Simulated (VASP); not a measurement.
# Al2O3 (R-3c) under a change of volume, part 3 of 3

Strain engineering needs slopes: what does a change of volume do to the lattice and the band edges of Al2O3?

VASP 6.6.1, plane waves and PAW; the level of theory is named at each step.

So far: The structure; Relax the crystal, LDA; Relax at fixed volume, LDA; Dielectric response, LDA.

**5. Gap at another level, r2SCAN**

The gap is read on the mesh at a level that opens it further.

Level: r2SCAN; plane waves and PAW (Al, O).

Input file INCAR:

```
SYSTEM = Al2O3
PREC = Accurate
ENCUT = 600
EDIFF = 1E-06
NELM = 100
ISMEAR = 0
SIGMA = 0.02
LREAL = .FALSE.
ALGO = Normal
METAGGA = R2SCAN
LASPH = .TRUE.
NBANDS = 28
LWAVE = .FALSE.
LCHARG = .FALSE.
KPAR = 8
```

Input file POSCAR:

```
Al2O3
1.0
    2.3196609185      1.3392568555      4.2033173741
   -2.3196609185      1.3392568555      4.2033173741
    0.0000000000     -2.6785137110      4.2033173741
Al O
4 6
Direct
    0.3518884125      0.3518884125      0.3518884125
    0.1481115875      0.1481115875      0.1481115875
    0.6481115875      0.6481115875      0.6481115875
    0.8518884125      0.8518884125      0.8518884125
    0.5564289527      0.9435710473      0.2500000000
    0.2500000000      0.5564289527      0.9435710473
    0.9435710473      0.2500000000      0.5564289527
    0.4435710473      0.0564289527      0.7500000000
    0.7500000000      0.4435710473      0.0564289527
    0.0564289527      0.7500000000      0.4435710473
```

Input file KPOINTS:

```
Automatic mesh
0
Gamma
6 6 6
0 0 0
```

PAW data sets: Al and O (LDA family, release 64).

On the command line:

```console
$ mpirun -np 8 vasp_std
```

Log:

```text
[banner, memory and clock lines left out]
running    8 mpi-ranks, on    1 nodes
[...]
[... a notice as in an earlier step ...]

|                                                                             |
|               ----> ADVICE to this user running VASP <----                  |
|                                                                             |
|     You enforced a specific xc type in the INCAR file but a different       |
|     [... a line on the potential file left out ...]
|     I HOPE YOU KNOW WHAT YOU ARE DOING!                                     |
|                                                                             |

 LDA part: xc-table for (None), standard interpolation
 POSCAR, INCAR and KPOINTS ok, starting setup
[...]
entering main loop
       N       E                     dE             d eps       ncg     rms          rms(c)
DAV:   1     0.875640795091E+02    0.87564E+02   -0.29944E+04  1792   0.191E+03
DAV:   2    -0.295056071232E+03   -0.38262E+03   -0.37126E+03  2340   0.378E+02
DAV:   3    -0.309119656995E+03   -0.14064E+02   -0.14038E+02  2048   0.807E+01
DAV:   4    -0.309238827820E+03   -0.11917E+00   -0.11906E+00  2044   0.830E+00
[...]
DAV:  12    -0.287275614671E+03   -0.57552E-05   -0.80731E-06  2044   0.199E-02    0.393E-03
DAV:  13    -0.287275616401E+03   -0.17300E-05   -0.44535E-07  1268   0.590E-03    0.126E-03
DAV:  14    -0.287275617349E+03   -0.94814E-06   -0.90873E-08  1252   0.228E-03
   1 F= -.28727562E+03 E0= -.28727562E+03  d E =-.149333E-15
```

Run time: 24 s. Hardware: 8 MPI ranks of Intel Xeon 6975P-C (Granite Rapids), shared host; peak memory 2.4 GiB.

Parts of OUTCAR (step 5):

```text
  Total       10.9274824     10.9274824     11.2097362      0.0000000      0.0000000      0.0000000
  in kB      223.4595296    223.4595295    229.2314275      0.0000000      0.0000000      0.0000000
  external PRESSURE =     225.3834955 kB  Pullay stress =       0.0000000 kB

 POSITION                                       TOTAL-FORCE (eV/Angst)
 -----------------------------------------------------------------------------------
      0.00000      0.00000      4.43730         0.000000     -0.000000     -0.023699
      0.00000      0.00000      1.86768         0.000000     -0.000000      0.023699
      0.00000      0.00000      8.17266         0.000000     -0.000000      0.023699
      0.00000      0.00000     10.74227         0.000000     -0.000000     -0.023699
     -0.89804      1.33926      7.35581         0.080485     -0.000000     -0.000000
     -0.71081     -1.44735      7.35581        -0.040242      0.069702     -0.000000
      1.60885      0.10810      7.35581        -0.040242     -0.069702     -0.000000
      0.89804     -1.33926      5.25415        -0.080485     -0.000000     -0.000000
      0.71081      1.44735      5.25415         0.040242     -0.069702     -0.000000
     -1.60885     -0.10810      5.25415         0.040242      0.069702     -0.000000
 -----------------------------------------------------------------------------------
    total drift:                               -0.000000      0.000000     -0.000000

  FREE ENERGIE OF THE ION-ELECTRON SYSTEM (eV)
  ---------------------------------------------------
  free  energy   TOTEN  =      -287.2756173493 eV

  energy  without entropy=     -287.2756173493  energy(sigma->0) =     -287.27561735

[... 1 part as in an earlier step ...]

[... 2 further parts left out ...]
[key lines of the parts left out:]
E-fermi :   6.8392
```

This run gave:

- energy(sigma→0) of the program: -287.2756 eV
- stress, compression positive: xx, yy, zz 22.35, 22.35, 22.92 GPa

The run ends at a pressure of 22.54 GPa, with forces up to 0.080 eV/Å.

**6. Gap at another level, TB-mBJ**

The gap is read on the mesh at a level that opens it further.

Level: TB-mBJ; plane waves and PAW (Al, O).

INCAR: that of step 5 with these lines changed.

```diff
@@ -4,3 +4,3 @@
 EDIFF = 1E-06
-NELM = 100
+NELM = 150
 ISMEAR = 0
@@ -9,3 +9,3 @@
 ALGO = Normal
-METAGGA = R2SCAN
+METAGGA = MBJ
 LASPH = .TRUE.
```

POSCAR is that of step 5.

KPOINTS is that of step 5.

On the command line:

```console
$ mpirun -np 8 vasp_std
```

Log:

```text
[banner, memory and clock lines left out]
running    8 mpi-ranks, on    1 nodes
[...]
[... a notice as in an earlier step ...]

 [... a notice as in an earlier step ...]

 LDA part: xc-table for (None), standard interpolation
 POSCAR, INCAR and KPOINTS ok, starting setup
[...]
entering main loop
       N       E                     dE             d eps       ncg     rms          rms(c)
DAV:   1     0.281949046494E+03    0.28195E+03   -0.29113E+04  1800   0.186E+03
DAV:   2    -0.874140496985E+02   -0.36936E+03   -0.35785E+03  2324   0.365E+02
DAV:   3    -0.101458843742E+03   -0.14045E+02   -0.14019E+02  2048   0.792E+01
DAV:   4    -0.101575966774E+03   -0.11712E+00   -0.11702E+00  2044   0.797E+00
[...]
DAV:  48    -0.812750708314E+02   -0.31656E-05   -0.41707E-12   956   0.630E-06    0.142E-06
DAV:  49    -0.812750688659E+02    0.19655E-05    0.40436E-12   956   0.407E-06    0.539E-07
DAV:  50    -0.812750691283E+02   -0.26240E-06    0.74646E-13   956   0.271E-06
   1 F= -.81275069E+02 E0= -.81275069E+02  d E =-.507364E-26
```

It took 39 s on 8 MPI ranks; peak memory 2.5 GiB; 5.1 min of CPU time.

OUTCAR, selected parts (step 6):

```text
  Total       64.5727702     64.5727702     66.7706191      0.0000000      0.0000000      0.0000000
  in kB     1320.4689195   1320.4689191   1365.4134238      0.0000000      0.0000000      0.0000000
  external PRESSURE =    1335.4504208 kB  Pullay stress =       0.0000000 kB

 POSITION                                       TOTAL-FORCE (eV/Angst)
 -----------------------------------------------------------------------------------
      0.00000      0.00000      4.43730         0.000000     -0.000000      0.836243
      0.00000      0.00000      1.86768         0.000000      0.000000     -0.836243
      0.00000      0.00000      8.17266         0.000000     -0.000000     -0.836243
      0.00000      0.00000     10.74227         0.000000      0.000000      0.836243
     -0.89804      1.33926      7.35581         0.204308     -0.000000     -0.000000
     -0.71081     -1.44735      7.35581        -0.102154      0.176936     -0.000000
      1.60885      0.10810      7.35581        -0.102154     -0.176936     -0.000000
      0.89804     -1.33926      5.25415        -0.204308     -0.000000     -0.000000
      0.71081      1.44735      5.25415         0.102154     -0.176936     -0.000000
     -1.60885     -0.10810      5.25415         0.102154      0.176936     -0.000000
 -----------------------------------------------------------------------------------
    total drift:                               -0.000000      0.000000     -0.000000

  FREE ENERGIE OF THE ION-ELECTRON SYSTEM (eV)
  ---------------------------------------------------
  free  energy   TOTEN  =       -81.2750691283 eV

  energy  without entropy=      -81.2750691283  energy(sigma->0) =      -81.27506913

[... 2 parts as in an earlier step ...]

[... 1 further part left out ...]
[key lines of the parts left out:]
E-fermi :   7.6760
```

**7. All members**

Runs beyond LDA use the data sets made with LDA; this shifts their levels slightly, and their total energies have another zero (at TB-mBJ, which has no energy functional, they mean nothing).

The other members went through these steps as far as the tables show, with the same cutoff and, step by step, the same mesh; 25 runs are not shown. The session took 6.3 core hours (wall time by ranks) on a shared machine.

The dielectric columns come from linear-response runs at LDA on a mesh of 6×6×6, run where the gap exceeds a picked 1.2 eV.

```csv
volume over the relaxed volume,volume (Å³/atom),pressure (GPa),energy above the unstrained row (meV/atom),"gap on the mesh, LDA (eV)",ε∞ (mean),static ε (mean),"largest Born charge, mean of the diagonal (e)",lowest optical mode (cm⁻¹),highest mode without LO–TO splitting (cm⁻¹)
0.940,7.835,18.362,29.355,7.195,3.157,8.573,2.897,343.456,836.979
0.960,8.002,11.650,13.117,6.929,3.177,8.919,2.909,334.175,808.913
0.980,8.168,5.587,3.552,6.672,3.197,9.292,2.920,324.462,782.060
1,8.335,0.106,0.000,6.423,3.218,9.703,2.932,314.141,756.459
1.020,8.502,-4.848,1.899,6.181,3.241,10.156,2.943,303.136,732.958
1.040,8.668,-9.324,8.704,5.947,3.264,10.658,2.954,291.544,713.078
1.060,8.835,-13.371,19.973,5.707,3.289,11.213,2.966,279.662,693.982
```

A cubic of the pressure in ln(V/V₀) through all rows has the slope −B at V₀: B = 260 GPa, and its curvature gives B′ = 4.1.

Gaps at r2SCAN, read on its mesh alone:

```csv
volume over the relaxed volume,gap (eV)
0.940,8.179
0.960,7.904
0.980,7.638
1,7.380
1.020,7.128
1.040,6.886
1.060,6.651
```

Gaps at TB-mBJ, read on its mesh alone, with one row partly withheld:

```csv
volume over the relaxed volume,gap (eV)
0.940,8.998
0.960,8.720
0.980,8.452
1,8.192
1.020,7.941
1.040,?
1.060,7.460
```

**8. Fit and prediction**

The quantity to fit is the gap at TB-mBJ: 8.998, 8.720, 8.452, 8.192, 7.941, 7.460 eV in the rows shown.

Fitting a parabola to the 6 known rows (u: logarithm of the volume ratio) gives E = 3.907 u² − 12.78 u + 8.192 in eV; the residuals are 3.1e-4 eV r.m.s.

For the withheld row, u = 0.03922, the fit gives 7.6967 eV.

**9. Prediction against calculation**

The calculation gives 7.6969 eV, so the prediction is 0.0002 eV too low.

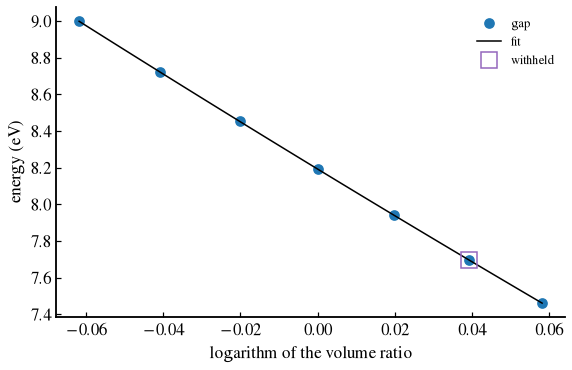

The rows, the fit and the withheld row.

**10. Summary of results**

```yaml
bulk_modulus: 260 GPa
gap_of_the_unstrained_cell_r2scan: 7.38 eV
gap_of_the_unstrained_cell_tb_mbj: 8.19 eV
de_d_ln_v_of_the_gap_tb_mbj: -12.78 eV
error_of_the_predicted_row: -0.2 meV
```

What this shows: The slope of the energy gives 0.71 GPa at the relaxed volume where the pressure column has 0.11 GPa, a mark of the finite basis. The electronic dielectric constant goes from 3.16 at 0.94 to 3.29 at 1.06 of the relaxed volume; d ln / d ln V = 0.34. The static dielectric constant goes from 8.57 at 0.94 to 11.2 at 1.06 of the relaxed volume; d ln / d ln V = 2.23. The highest mode without LO–TO splitting (cm⁻¹) goes from 837 at 0.94 to 694 at 1.06 of the relaxed volume; d ln / d ln V = -1.57; the highest mode need not be the same one at all volumes. A measured gap of unstrained Al2O3 is 8.7 eV (pmc:5906618, optical band gap of host from absorption, temperature not given); the static gaps here belong to the lattice relaxed at LDA. r2SCAN opens gaps somewhat over GGA but leaves them below measured values as a rule. TB-mBJ is a potential fitted for gaps; it has no energy functional, so its total energies and forces mean nothing, and its bands tend to come out too narrow. Temperature, zero-point motion and excitons are left out.

[Lines on the potential files, build, host, timing and source positions are cut from VASP's logs without a mark.]

[Logs are printed without paths, hosts, clocks, repeated set-up lines and the standing remarks that a program may print on its own settings, such as how far it seeks lower states.]

[Hosts, paths, dates, database ids (printed as entryN), source tags and the programs' standing remarks are cut or masked in the printed files.]

[In band tables of VASP the shares of atoms and orbitals are scaled to a sum of 1 inside the atoms' spheres.]
